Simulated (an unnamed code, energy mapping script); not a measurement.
# EuO: a spin model with pencil and paper

A handful of total energies of EuO fix a spin model. One order is withheld as a test.

Calculated with the unnamed code; PBEsol with U = 3 eV on Eu f, ortho-atomic projectors; plane waves, U on orthogonalised atomic orbitals unless named otherwise, collinear spin, no spin–orbit coupling.

**Measured values to reproduce.**

“Measurements of thermodynamic and transport properties of EuC2: a low-temperature analogue of EuO” (2011, arxiv:1103.0980) quotes from earlier work for EuO (bulk crystal): ordering temperature (Curie temperature, quoted) 69 K [literature value quoted in passing, without reference or sample details].

This is a report of a sequence of runs, with most program output left out.

## Step 1: Starting point

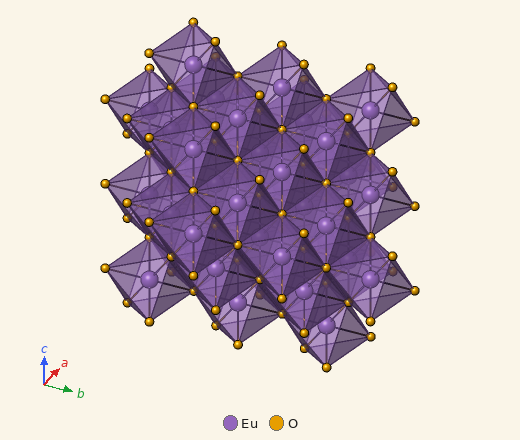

The cell as given, from a free direction (europium purple, oxygen orange). 1×2×2 cells are drawn. This picture shows the conventional cell, with its axes. Some periodic images of atoms are drawn too.

## Step 2: Two of the runs

The parallel order and one order with opposed moments, in one cell and on one mesh:

Input file input.yaml:

```yaml
crystal:
  lattice:
    - [0.0, -2.57195, -2.57195]
    - [-2.57195, 0.0, -2.57195]
    - [2.57195, 2.57195, -5.1439]
  atoms:
    - { symbol: Eu, position: [0.5, 0.5, 0.5], spin: 7.0 }
    - { symbol: Eu, position: [0.0, 0.0, 0.0], spin: 7.0 }
    - { symbol: O, position: [0.75, 0.75, 0.75] }
    - { symbol: O, position: [0.25, 0.25, 0.25] }
magnetization:
  spin_polarized: true
kpoints:
  mp_grid: { grid: [13, 13, 13] }
hamiltonian:
  xc: pbesol
  hubbard:
    sites:
      - { species: Eu, l: f, u_eff: 3.0 }
      - { site: 0, l: f, u_eff: 3.0, starting_ns: [{ spin: up, occupation_matrix: eu1_major }, { spin: down, occupation_matrix: eu1_minor }] }
      - { site: 1, l: f, u_eff: 3.0, starting_ns: [{ spin: up, occupation_matrix: eu1_major }, { spin: down, occupation_matrix: eu1_minor }] }
    projectors: ortho-atomic
    occupation_matrices:
      eu1_major:
        matrix:
          - [0.973, 0.0, 0.0, 0.0, 0.0, 0.0, 0.0]
          - [0.0, 0.982, 0.0, 0.0, 0.0, 0.007, 0.0]
          - [0.0, 0.0, 0.982, 0.0, 0.0, 0.0, -0.007]
          - [0.0, 0.0, 0.0, 0.988, 0.0, 0.0, 0.0]
          - [0.0, 0.0, 0.0, 0.0, 0.975, 0.0, 0.0]
          - [0.0, 0.007, 0.0, 0.0, 0.0, 0.978, 0.0]
          - [0.0, 0.0, -0.007, 0.0, 0.0, 0.0, 0.978]
      eu1_minor:
        matrix:
          - [0.006, 0.0, 0.0, 0.0, 0.0, 0.0, 0.0]
          - [0.0, 0.004, 0.0, 0.0, 0.0, -0.002, 0.0]
          - [0.0, 0.0, 0.004, 0.0, 0.0, 0.0, 0.002]
          - [0.0, 0.0, 0.0, 0.002, 0.0, 0.0, 0.0]
          - [0.0, 0.0, 0.0, 0.0, 0.001, 0.0, 0.0]
          - [0.0, -0.002, 0.0, 0.0, 0.0, 0.005, 0.0]
          - [0.0, 0.0, 0.002, 0.0, 0.0, 0.0, 0.005]
scf:
  occupations: { method: fermi_dirac, width: 0.05 }
output:
  eigenvalues: true
```

Command:

```sh
$ dft run input.yaml --threads 4 --pin off --max-ram 8192MiB --backend cpu --events-out ev --progress --plain --runs-dir out
```

Run time: 71 s. Hardware: 4 threads of Arm Neoverse V2, shared host; peak memory 2.4 GiB.

input.yaml, as its differences from that of step 2:

```diff
@@ -7,3 +7,3 @@
     - { symbol: Eu, position: [0.5, 0.5, 0.5], spin: 7.0 }
-    - { symbol: Eu, position: [0.0, 0.0, 0.0], spin: 7.0 }
+    - { symbol: Eu, position: [0.0, 0.0, 0.0], spin: -7.0 }
     - { symbol: O, position: [0.75, 0.75, 0.75] }
@@ -20,3 +20,3 @@
       - { site: 0, l: f, u_eff: 3.0, starting_ns: [{ spin: up, occupation_matrix: eu1_major }, { spin: down, occupation_matrix: eu1_minor }] }
-      - { site: 1, l: f, u_eff: 3.0, starting_ns: [{ spin: up, occupation_matrix: eu1_major }, { spin: down, occupation_matrix: eu1_minor }] }
+      - { site: 1, l: f, u_eff: 3.0, starting_ns: [{ spin: up, occupation_matrix: eu1_minor }, { spin: down, occupation_matrix: eu1_major }] }
     projectors: ortho-atomic
```

Wall time 75 s (4 threads); peak memory 2.5 GiB.

At zero occupation width the energies are -18456.27676 and -18456.18998 eV for 2 Eu atoms, so ΔE = 1000 × (-18456.18998 − (-18456.27676)) / 2 = 43.39 meV a magnetic atom.

## Step 3: The orders used, and who is opposed

Each order is measured in this way from the parallel run of its own cell. n counts, for a mean magnetic atom, the neighbours of each shell whose moment is opposed.

| order | ΔE (meV) | n at 3.64 Å (of 12) | n at 5.14 Å (of 6) |
| --- | --- | --- | --- |
| compensated +− in cell A | 43.39 | 6 | 6 |
| compensated +− in cell B | 41.15 | 8 | 0 |
| uncompensated ++− in cell C | ? | 5.33 | 1.33 |

Wanted: the couplings, and ΔE of the order “uncompensated ++− in cell C”.

## Step 4: The equations

With E = −Σ J e·e over ordered pairs of unit vectors, an atom's energy is −Σ J (z − 2n), since each opposed neighbour turns +1 into −1. Against the parallel order, ΔE = 2 Σ n J:

- 12 J₁ + 12 J₂ = 43.39
- 16 J₁ = 41.15

Cramer's rule: the determinant of the left side is D = -192; with the column of each J replaced by the energies it is D₁ = -493.8 and D₂ = -200.4. So J₁ = 2.57 meV and J₂ = 1.04 meV.

## Step 5: The order left out

ΔE = 10.66 × (2.57) + 2.66 × (1.04) = 30.19 meV.

## Step 6: Mean-field temperature

In the lowest order (parallel) a spin feels the field h = 2 J₀ m with J₀ = Σ J (z − 2n) = (2.57) × (12) + (1.04) × (6) = 37.13 meV. For classical unit spins m ≈ h/3k_BT near the transition, so k_BT = 2 J₀/3 and T = 2 × 37.13 / (3 × 0.08617) = 287 K.

## Step 7: Results

```
J₁, Eu–Eu at 3.64 Å                 : 2.57 meV
J₂, Eu–Eu at 5.14 Å                 : 1.04 meV
ΔE predicted for the withheld order : 30.2 meV
ΔE of the withheld run              : 30.4 meV
mean-field temperature by hand      : 287 K
```

The hand solution predicts 30.19 meV and the withheld run gave 30.40 meV, a miss of 0.21 meV on a scale of 43.4 meV, so these shells carry the energies well. A least-squares fit to all 4 orders gives 2.65, 1.04 and -0.0275 meV, with a third shell at 6.30 Å that the hand model leaves out. The least-squares couplings give 289 K in mean field and 226 K by Monte Carlo, which keeps the fluctuations. Classical unit spins leave out the factor (S+1)/S, and mean field runs high for given couplings; the two errors pull opposite ways. Every order is gapless on its mesh at this level, so a short model of fixed moments is a rougher picture than for an insulator. This set was picked because its moments stay put and its equations are well conditioned; many sets are less well behaved. Shells left out of the hand model add to these values wherever the orders used reverse them, so each J is partly a sum. A fit with one more shell, at 7.27 Å, gives 2.6, 1.0, -0.024 and 0.041 meV and 291 K in mean field.

Calculation against experiment:

| quantity | measured | mean field, by hand | Monte Carlo, fitted couplings |
| --- | --- | --- | --- |
| ordering temperature (classical spins) (K) | 69 | 287 (+316.3 %) | 226 (+228.0 %) |

Measured values from arxiv:1103.0980 (2011).

How well it matches: For the ordering temperature, of the levels listed nearest comes Monte Carlo, fitted couplings (+228.0 %, a clear miss) and farthest mean field, by hand (+316.3 %, a clear miss). No cell relaxation is part of this session.

[Logs and program files are shortened in this print: banners, set-up blocks, solver, clock and traceback lines can be left out without a mark of their own.]

[Logs are printed without paths, hosts, clocks, repeated set-up lines and the standing remarks that a program may print on its own settings, such as how far it seeks lower states.]

[Hosts, paths, dates, database ids (printed as entryN), source tags and the programs' standing remarks are cut or masked in the printed files.]

[Where a cell is said to come from a database of computed structures, the database is the Materials Project.]
